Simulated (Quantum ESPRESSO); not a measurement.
## Ni: single-point calculation

- system: Ni (Immm, 1 atom in the cell)
- method: Kohn-Sham DFT of a periodic cell, PBEsol, GBRV 1.5 PBEsol, spin-polarised (Quantum ESPRESSO 7.5)

The structure derives from a Materials Project entry.

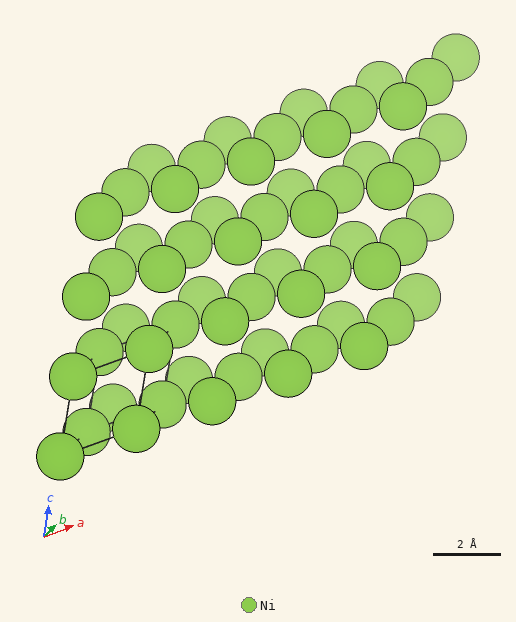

Fig. 1: The structure (spheres-only view of the reduced cell, repeated 4 × 2 × 3, seen slightly off an axis). An atom can appear more than once, as a periodic image.

### Input file
```
&CONTROL
  calculation = 'scf'
  prefix = 'pwscf'
  outdir = './tmp'
  pseudo_dir = './pseudo'
  tprnfor = .true.
  tstress = .true.
  disk_io = 'nowf'
/
&SYSTEM
  ibrav = 0
  A = 2.45736064
  nat = 1
  ntyp = 1
  ecutwfc = 45
  ecutrho = 360
  nbnd = 18
  occupations = 'smearing'
  smearing = 'fd'
  degauss = 0.00367493
  nspin = 2
  starting_magnetization(1) = 0.0556
/
&ELECTRONS
  conv_thr = 2d-10
  electron_maxstep = 120
  mixing_beta = 0.3
/
ATOMIC_SPECIES
Ni    58.6934 ni_pbesol_v1.4.uspp.F.UPF
CELL_PARAMETERS alat
   0.0070708910    0.7070891039    0.7070891039
   0.7070891039    0.0070708910    0.7070891039
   0.7141599950    0.7141599950    0.0000000000
ATOMIC_POSITIONS alat
Ni     0.0000000000    0.0000000000    0.0000000000
K_POINTS automatic
13 13 13 0 0 0
```

Run as:
```bash
OMP_NUM_THREADS=1 mpirun -n 2 pw.x -nk 2 -in pw.in > pw.out
```

### What the program printed
```
This program is part of the open-source Quantum ESPRESSO suite
     for quantum simulation of materials; please cite
         "P. Giannozzi et al., J. Phys.:Condens. Matter 21 395502 (2009);
         "P. Giannozzi et al., J. Phys.:Condens. Matter 29 465901 (2017);
         "P. Giannozzi et al., J. Chem. Phys. 152 154105 (2020);
          URL
     in publications or presentations arising from this work. More details at

     Message from routine setup:
     using ibrav=0 with symmetry is DISCOURAGED, use correct ibrav instead

     K-points division:     npool     =       2
     Subspace diagonalization in iterative solution of the eigenvalue problem:
     a serial algorithm will be used

     G-vector sticks info
     --------------------
     sticks:   dense  smooth     PW     G-vecs:    dense   smooth      PW
     Sum         525     257     91                 8145     2845     609

     Using Slab Decomposition

     bravais-lattice index     =            0
     lattice parameter (alat)  =       4.6437  a.u.
     unit-cell volume          =      70.7966 (a.u.)^3
     number of atoms/cell      =            1
     number of atomic types    =            1
     number of electrons       =        18.00
     number of Kohn-Sham states=           18
     kinetic-energy cutoff     =      45.0000  Ry
     charge density cutoff     =     360.0000  Ry
     scf convergence threshold =      2.0E-10
     mixing beta               =       0.3000
     number of iterations used =            8  plain     mixing
     Exchange-correlation= SLA  PW   PSX  PSC
                           (   1   4  10   8   0   0   0)

     celldm(1)=   4.643739  celldm(2)=   0.000000  celldm(3)=   0.000000
     celldm(4)=   0.000000  celldm(5)=   0.000000  celldm(6)=   0.000000

     crystal axes: (cart. coord. in units of alat)
               a(1) = (   0.007071   0.707089   0.707089 )
               a(2) = (   0.707089   0.007071   0.707089 )
               a(3) = (   0.714160   0.714160   0.000000 )

     reciprocal axes: (cart. coord. in units 2 pi/alat)
               b(1) = ( -0.714267  0.714267  0.707124 )
               b(2) = (  0.714267 -0.714267  0.707124 )
               b(3) = (  0.700123  0.700123 -0.707124 )

     PseudoPot. # 1 for Ni read from file:
     ni_pbesol_v1.4.uspp.F.UPF
     Pseudo is Ultrasoft + core correction, Zval = 18.0
     Generated by new atomic code, or converted to UPF format
     Using radial grid of  865 points,  6 beta functions with:
                l(1) =   0
                l(2) =   0
                l(3) =   1
                l(4) =   1
                l(5) =   2
                l(6) =   2
     Q(r) pseudized with 10 coefficients,  rinner =    0.980   0.980   0.980
                                                       0.980   0.980

     atomic species   valence    mass     pseudopotential
     Ni               18.00    58.69340     Ni( 1.00)

     Starting magnetic structure
     atomic species   magnetization
     Ni              0.056

      8 Sym. Ops., with inversion, found

   Cartesian axes

     site n.     atom                  positions (alat units)
         1        Ni     tau(   1) = (   0.0000000   0.0000000   0.0000000  )

     number of k points=   343  Fermi-Dirac smearing, width (Ry)=  0.0037

     Number of k-points >= 100: set verbosity='high' to print them.

     Dense  grid:     8145 G-vectors     FFT dimensions: (  30,  30,  30)

     Smooth grid:     2845 G-vectors     FFT dimensions: (  20,  20,  24)

     Check: negative core charge=   -0.000008
     Generating pointlists ...
     new r_m :   0.4084 (alat units)  1.8963 (a.u.) for type    1

     Initial potential from superposition of free atoms

     starting charge      16.0000, renormalised to      18.0000
     Starting wfcs are   13 randomized atomic wfcs +    5 random wfcs

     Self-consistent Calculation

     iteration #  1     ecut=    45.00 Ry     beta= 0.30
     Davidson diagonalization with overlap
     ethr =  1.00E-02,  avg # of iterations =  5.4

     total energy              =    -336.97583818 Ry
     estimated scf accuracy    <      30.74248464 Ry

     total magnetization       =     0.19 Bohr mag/cell
     absolute magnetization    =     0.21 Bohr mag/cell

     iteration #  2     ecut=    45.00 Ry     beta= 0.30
     Davidson diagonalization with overlap
     ethr =  1.00E-02,  avg # of iterations =  2.4

     total energy              =    -342.90152023 Ry
     estimated scf accuracy    <       0.90464946 Ry

     total magnetization       =     0.47 Bohr mag/cell
     absolute magnetization    =     0.53 Bohr mag/cell

     iteration #  3     ecut=    45.00 Ry     beta= 0.30
     Davidson diagonalization with overlap
     ethr =  5.03E-03,  avg # of iterations =  1.2

     total energy              =    -343.07771210 Ry
     estimated scf accuracy    <       0.04437689 Ry

     total magnetization       =     0.66 Bohr mag/cell
     absolute magnetization    =     0.73 Bohr mag/cell

     iteration #  4     ecut=    45.00 Ry     beta= 0.30
     Davidson diagonalization with overlap
     ethr =  2.47E-04,  avg # of iterations =  2.3

     total energy              =    -343.08595752 Ry
     estimated scf accuracy    <       0.01054481 Ry

     total magnetization       =     0.63 Bohr mag/cell
     absolute magnetization    =     0.70 Bohr mag/cell

     iteration #  5     ecut=    45.00 Ry     beta= 0.30
     Davidson diagonalization with overlap
     ethr =  5.86E-05,  avg # of iterations =  2.2

     total energy              =    -343.08845590 Ry
     estimated scf accuracy    <       0.00105587 Ry

     total magnetization       =     0.64 Bohr mag/cell
     absolute magnetization    =     0.72 Bohr mag/cell

     iteration #  6     ecut=    45.00 Ry     beta= 0.30
     Davidson diagonalization with overlap
     ethr =  5.87E-06,  avg # of iterations =  1.7

     total energy              =    -343.08835952 Ry
     estimated scf accuracy    <       0.00041031 Ry

     total magnetization       =     0.64 Bohr mag/cell
     absolute magnetization    =     0.72 Bohr mag/cell

     iteration #  7     ecut=    45.00 Ry     beta= 0.30
     Davidson diagonalization with overlap
     ethr =  2.28E-06,  avg # of iterations =  1.2

     total energy              =    -343.08841057 Ry
     estimated scf accuracy    <       0.00000400 Ry

     total magnetization       =     0.63 Bohr mag/cell
     absolute magnetization    =     0.72 Bohr mag/cell

     iteration #  8     ecut=    45.00 Ry     beta= 0.30
     Davidson diagonalization with overlap
     ethr =  2.22E-08,  avg # of iterations =  1.7

     total energy              =    -343.08841131 Ry
     estimated scf accuracy    <       0.00000033 Ry

     total magnetization       =     0.63 Bohr mag/cell
     absolute magnetization    =     0.72 Bohr mag/cell

     iteration #  9     ecut=    45.00 Ry     beta= 0.30
     Davidson diagonalization with overlap
     ethr =  1.82E-09,  avg # of iterations =  1.1

     total energy              =    -343.08841141 Ry
     estimated scf accuracy    <       0.00000005 Ry

     total magnetization       =     0.64 Bohr mag/cell
     absolute magnetization    =     0.72 Bohr mag/cell

     iteration # 10     ecut=    45.00 Ry     beta= 0.30
     Davidson diagonalization with overlap
     ethr =  2.82E-10,  avg # of iterations =  1.1

     total energy              =    -343.08841144 Ry
     estimated scf accuracy    <          9.8E-09 Ry

     total magnetization       =     0.64 Bohr mag/cell
     absolute magnetization    =     0.72 Bohr mag/cell

     iteration # 11     ecut=    45.00 Ry     beta= 0.30
     Davidson diagonalization with overlap
     ethr =  5.47E-11,  avg # of iterations =  1.0

     total energy              =    -343.08841145 Ry
     estimated scf accuracy    <          2.3E-09 Ry

     total magnetization       =     0.64 Bohr mag/cell
     absolute magnetization    =     0.72 Bohr mag/cell

     iteration # 12     ecut=    45.00 Ry     beta= 0.30
     Davidson diagonalization with overlap
     ethr =  1.26E-11,  avg # of iterations =  1.3

     Magnetic moment per site  (integrated on atomic sphere of radius R)
     atom   1 (R=0.408)  charge= 16.6096  magn=  0.6729

     End of self-consistent calculation

     Number of k-points >= 100: set verbosity='high' to print the bands.

     the Fermi energy is    18.5488 ev

!    total energy              =    -343.08841146 Ry
     estimated scf accuracy    <          7.8E-12 Ry
     smearing contrib. (-TS)   =      -0.00095357 Ry
     internal energy E=F+TS    =    -343.08745789 Ry

     The total energy is F=E-TS. E is the sum of the following terms:
     one-electron contribution =    -187.21247759 Ry
     hartree contribution      =     105.53401878 Ry
     xc contribution           =     -35.20728845 Ry
     ewald contribution        =    -226.20171063 Ry

     total magnetization       =     0.64 Bohr mag/cell
     absolute magnetization    =     0.72 Bohr mag/cell

     convergence has been achieved in  12 iterations

     Forces acting on atoms (cartesian axes, Ry/au):

     atom    1 type  1   force =     0.00000000    0.00000000    0.00000000

     Total force =     0.000000     Total SCF correction =     0.000000

     Computing stress (Cartesian axis) and pressure

          total   stress  (Ry/bohr**3)                   (kbar)     P=      -25.25
  -0.00016740  -0.00019842  -0.00000000          -24.63      -29.19       -0.00
  -0.00019842  -0.00016740  -0.00000000          -29.19      -24.63       -0.00
  -0.00000000  -0.00000000  -0.00018022           -0.00       -0.00      -26.51

=------------------------------------------------------------------------------=
   JOB DONE.
=------------------------------------------------------------------------------=
```

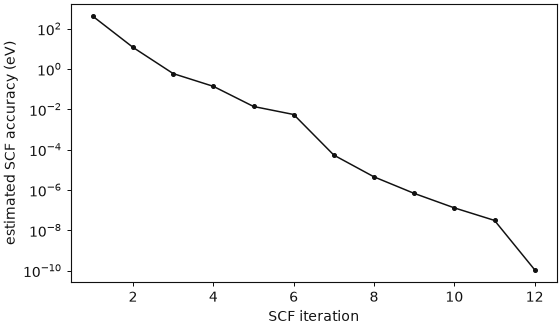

Fig. 2: Convergence of the self-consistent field: estimated SCF accuracy against the iteration. The field takes 12 iterations in all.

### Summary

| quantity | value |
| --- | --- |
| outcome | converged |
| space group (tolerance 0.01 Å) | Immm (71) |
| electrons treated | 18 |
| free energy | −4667.9556 eV |
| Fermi energy | 18.549 eV |
| gap on the k-point mesh | none (metallic) |
| net moment of the cell | 0.64 μB |
| integrated absolute moment | 0.72 μB |
| pressure | −2.53 GPa |
| largest force (length of the vector) | under 0.001 eV/Å |
| hardware | 2 threads of Arm Neoverse V2, 24 GiB of memory available, shared host |
| wall time | 25 s (CPU time 50 s) |
| peak memory | 0.18 GiB |
